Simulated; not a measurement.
Single-point calculation, with input and output: Mg2Cl2O

- system: Mg2Cl2O (Cm, 5 atoms in the cell)
- method: DFT PBE, scalar-relativistic, plane waves, PAW, no spin polarisation

The structure was made by a generator, so it may or may not be a known phase. Figures and captions count atoms from 1; the log counts them from 0 in places.

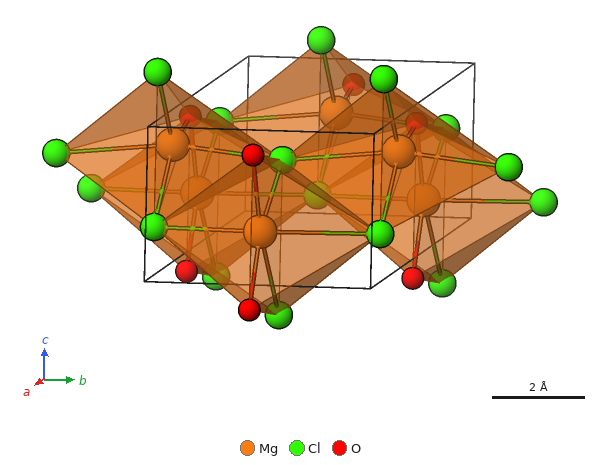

The structure as given in the input (polyhedral view of the cell 2 times as large as that of the calculation, set on its symmetry axes, seen slightly off an axis; polyhedra are completed across the faces of the cell). An atom can appear more than once, as a periodic image.

Key numbers

```tsv
quantity	value
outcome	converged
space group (tolerance 0.01 Å)	Cm (8)
electrons treated	40
free energy	−6581.2681 eV
Fermi energy	5.674 eV
gap on the k-point mesh	3.43 eV
pressure	1.94 GPa
largest force (length of the vector)	0.184 eV/Å
hardware	1 thread of AMD EPYC (Zen 3), 24 GiB of memory available, shared host
wall time	5.3 s
peak memory	0.39 GiB
```

Input
```yaml
crystal:
  lattice:
    - [5.3230088753, -2.524599271, 0.0]
    - [5.3230088753, 2.524599271, 0.0]
    - [-0.3872864573, 0.0, 3.3648420281]
  atoms:
    - { symbol: Mg, position: [0.5157502759, 0.5157502759, 0.6618981346] }
    - { symbol: Mg, position: [0.2546592719, 0.2546592719, 0.2308611377] }
    - { symbol: Cl, position: [0.0849133818, 0.0849133818, 0.6859959633] }
    - { symbol: Cl, position: [0.7238805262, 0.7238805262, 0.2951018485] }
    - { symbol: O, position: [0.4245118978, 0.4245118978, 0.1261429158] }
basis:
  ecutwfc: 420
kpoints:
  mp_grid: { grid: [4, 4, 6] }
hamiltonian:
  xc: pbe
scf:
  occupations: { method: gaussian, width: 0.1 }
  lower_state_search: "off"
output:
  forces: true
  stress: true
  eigenvalues: true
```

Launch command:
```bash
dft run input.yaml --threads 1 --pin off --max-ram 2560MiB --backend cpu --events-out ev --progress --plain --runs-dir out
```

The program's output
```
Engine: dft, x86_64-unknown-linux-gnu
Pseudopotentials: kind: paw
Pseudopotential: Mg, paw, valence charge 10, recommended cutoff 420 eV (normal), Mg.paw
Pseudopotential: Cl, paw, valence charge 7, recommended cutoff 420 eV (normal), Cl.paw
Pseudopotential: O, paw, valence charge 6, recommended cutoff 420 eV (normal), O.paw
Functional definition: PBE
  parameter kappa = 0.804
  parameter beta = 0.06672455060314922
  exchange = pbe_x(kappa = kappa, mu = beta*pi^2/3)
  correlation = pbe_c(beta = beta)
Crystal: 5 atoms, lattice volume = 90.437 Å³
Basis set: ecut = 420 eV, 1759 PW (Γ), exchange–correlation on 80×80×48 points (8 copies of the dense FFT grid, shifted against one another)
Bands: 25, of which v1, the nominal top of the filled ones, is band 20 counted from 1 (19 counted from 0)
Symmetry: 2 space group operations
Space group: Cm (ITA 8), of the structure as read, at distance tolerance 4.5e-5 Å
k-points: 34 of 96 (time reversal used)
Non-local potential: Mg, projectors of the file, l = 0: 3, l = 1: 2, l = 2: 1
Non-local potential: Cl, projectors of the file, l = 0: 2, l = 1: 2, l = 2: 2
Non-local potential: O, projectors of the file, l = 0: 2, l = 1: 2, l = 2: 1
PAW form: soft (Blöchl's): semilocal exchange-correlation on the pseudo side does not see the compensation charge
PAW one-centre angular grid: Mg, 110 points (default); XC on 64 Gauss nodes
PAW one-centre angular grid: Cl, 110 points (default); XC on 64 Gauss nodes
PAW one-centre angular grid: O, 110 points (default); XC on 64 Gauss nodes
Initial density: superposition of atomic densities (neutral atoms: chi_scale 0, normalization atom), corrected by the library's trained network
Initial wavefunctions: pseudopotential atomic-orbital guess
Functional: x = pbe(κ = 0.804, μ = 0.2195149727645171), c = pbe(β = 0.06672455060314922)
SCF iter   1: F=—  HF=-6581.269073 eV  |F-HF|=—  |Δ(HF+E_count)|=         —  Δρ=1.97e-3  dr2=3.91e-3  ethr=1.77e-3  ⟨swp⟩=5.8  Hψ=3992  notcnv=0
preconditioner: auto → Resta (q_TF=auto, 2.381 Å⁻¹)  ε∞=3.3  [insulator: Δε(μ)=3.465 eV  Ē_g=12.492 eV  σ=0.100 eV  W_gap=1.00  n_scr=26 (ndim 8)  ℏωp=19.1 eV  f_vac=0.059  D(μ)=0.00/eV (n_scr^D=0)  ε∞_Penn≈3.3]
SCF iter   2: F=—  HF=-6581.268014 eV  |F-HF|=—  |Δ(HF+E_count)|=   1.06e-3  Δρ=1.07e-3  dr2=7.57e-4  ethr=9.77e-6  ⟨swp⟩=2.0  Hψ=1728  notcnv=0
SCF iter   3: F=—  HF=-6581.268021 eV  |F-HF|=—  |Δ(HF+E_count)|=   7.43e-6  Δρ=4.58e-4  dr2=2.31e-4  ethr=1.89e-6  ⟨swp⟩=2.0  Hψ=1216  notcnv=0
automatic band count: iteration 3 solves 24 bands in place of 25: the levels show a gap, and the empty bands left out lie too high to hold charge; the band table lists the bands solved (type scf.n_extra_bands for more)
SCF iter   4: F=—  HF=-6581.268089 eV  |F-HF|=—  |Δ(HF+E_count)|=   6.79e-5  Δρ=1.27e-4  dr2=1.17e-5  ethr=5.77e-7  ⟨swp⟩=2.0  Hψ=1123  notcnv=0
SCF iter   5: F=—  HF=-6581.268087 eV  |F-HF|=—  |Δ(HF+E_count)|=   2.41e-6  Δρ=4.16e-5  dr2=1.56e-6  ethr=2.92e-8  ⟨swp⟩=2.0  Hψ=1496  notcnv=0
SCF iter   6: F=-6581.268088 eV  HF=-6581.268088 eV  |F-HF|=9.73e-8  |Δ(HF+E_count)|=   1.09e-6  Δρ=1.19e-5  dr2=9.87e-8  ethr=2.50e-10  ⟨swp⟩=4.3  Hψ=3809  notcnv=0
SCF 1 converged in 6 iterations: F = -6581.268088 eV  dr2 = 9.87e-8
  greatest PAW one-centre occupation: 1.000 electrons in one spin orbital (limit 2), on the Mg atom at site 1 (counted from 0), in its partial waves of l = 0
```

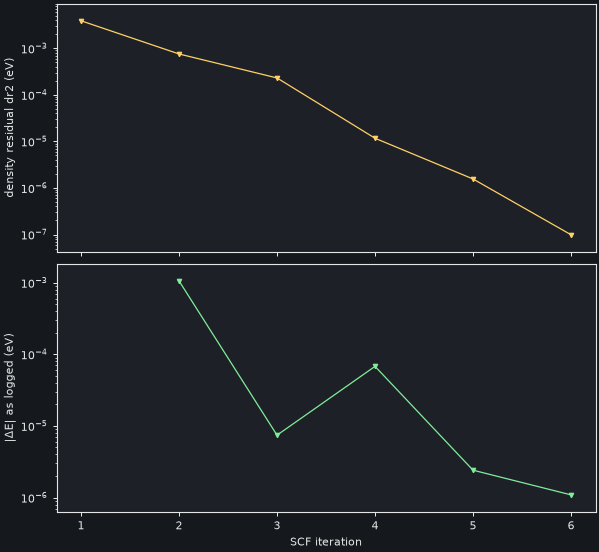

Convergence of the self-consistent field: density residual dr2 and size of the energy change against the SCF iteration. The residual falls at every step.

```
SCF converged after 6 iterations
Free energy (F): -6581.268088 eV
Harris-Foulkes:  -6581.268088 eV  (|F-HF|=9.73e-8)
Internal energy: -6581.268088 eV  (E = F + TS)
E sigma→0 (E₀):  -6581.268088 eV
Fermi energy:    5.674304 eV
--- Per-component energies (eV) ---
  E_band       = -751.593018
  E_kinetic    = 653.985833
  E_local      = -4369.956182  (includes V_loc(G=0)·N_el)
  E_nonlocal   = 295.332325
  E_hartree    = 1585.434232
  E_xc         = -348.713664
  E_vxc        = -416.545123  (∫ρ·V_xc dr)
  E_paw        = -2061.530082  (= ΣΔE_a)
  E_vpaw       = -85.284516  (= ΣTr[D̂ρ^β])
  E_aug_tail   = 0.002619  (compensation charges beyond the density's cutoff)
  E_ewald      = -2335.823169
  E_smearing   = -0.000000  (= −TS)
  E_closure    = 0.000000  (closes the sum)
  Σ components = -6581.268088   (vs F -6581.268088, Δ=0.00e0)
--- Forces (eV/Å), atoms counted from 1 ---
  atom   1  Mg     0.13877479    -0.00000000     0.05039659
  atom   2  Mg    -0.05881374     0.00000000    -0.07060295
  atom   3  Cl     0.03238954     0.00000000     0.00517244
  atom   4  Cl     0.07126598     0.00000000     0.02571845
  atom   5  O     -0.18349719     0.00000000    -0.01061303
  max |Σ_I F_I| component: 1.19e-4 eV/Å
--- Stress (GPa, compression-positive) ---
        1.533319      -0.000000       0.759701
       -0.000000       3.058339      -0.000000
        0.759703      -0.000000       1.240777
  P = ⅓ Tr σ = 1.9441 GPa (19.441 kbar)
--- Band table (eV; the first three rows and the last of 34) ---
  k-point 0: bands = ["-70.1425", "-69.4207", "-36.9634", "-36.9157", "-36.8100", "-36.2421", "-36.2083", "-36.0728", "-11.5965", "-10.9524", "-10.0170", "-0.4769", "0.2176", "0.7713", "1.5457", "1.9151", "3.0448", "3.1435", "3.3343", "3.9152", "7.3858", "10.1828", "11.4750", "12.7619"]
  k-point 1: bands = ["-70.1424", "-69.4206", "-36.9653", "-36.9156", "-36.8099", "-36.2419", "-36.2079", "-36.0764", "-11.4968", "-10.8907", "-9.9720", "-0.2862", "0.3212", "0.8149", "1.3214", "1.5658", "2.3720", "2.7504", "3.2734", "3.8710", "8.1268", "10.3890", "11.8612", "12.0893"]
  k-point 2: bands = ["-70.1422", "-69.4203", "-36.9693", "-36.9152", "-36.8098", "-36.2415", "-36.2072", "-36.0837", "-11.2923", "-10.7409", "-9.8957", "0.0947", "0.2213", "0.4074", "1.1266", "1.4579", "1.4719", "2.2052", "3.2229", "3.7955", "9.1707", "10.1619", "10.9670", "11.0984"]
  k-point 33: bands = ["-70.1421", "-69.4202", "-36.9714", "-36.9150", "-36.8097", "-36.2413", "-36.2068", "-36.0873", "-11.1655", "-10.6315", "-9.9150", "-0.4442", "0.0515", "0.6219", "0.9620", "1.1970", "1.9615", "2.1605", "2.9820", "3.9194", "9.5455", "10.0119", "11.0851", "11.3414"]
```

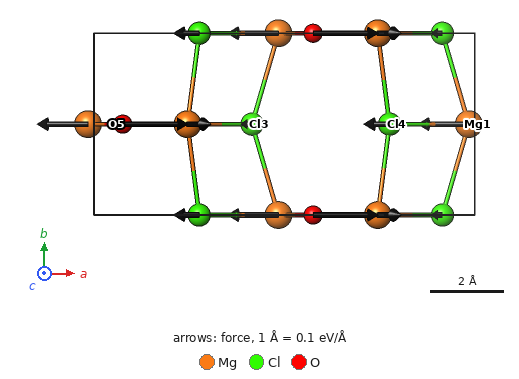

Forces on the atoms as black arrows (ball-and-stick view of the cell 2 times as large as that of the calculation, set on its symmetry axes, along the c axis; atoms are numbered from 1 in the order of the input). The largest act on O5 (0.18 eV/Å); Mg1 (0.15 eV/Å); Mg2 (0.09 eV/Å); Cl4 (0.08 eV/Å). The geometry is not a stationary point of this energy.
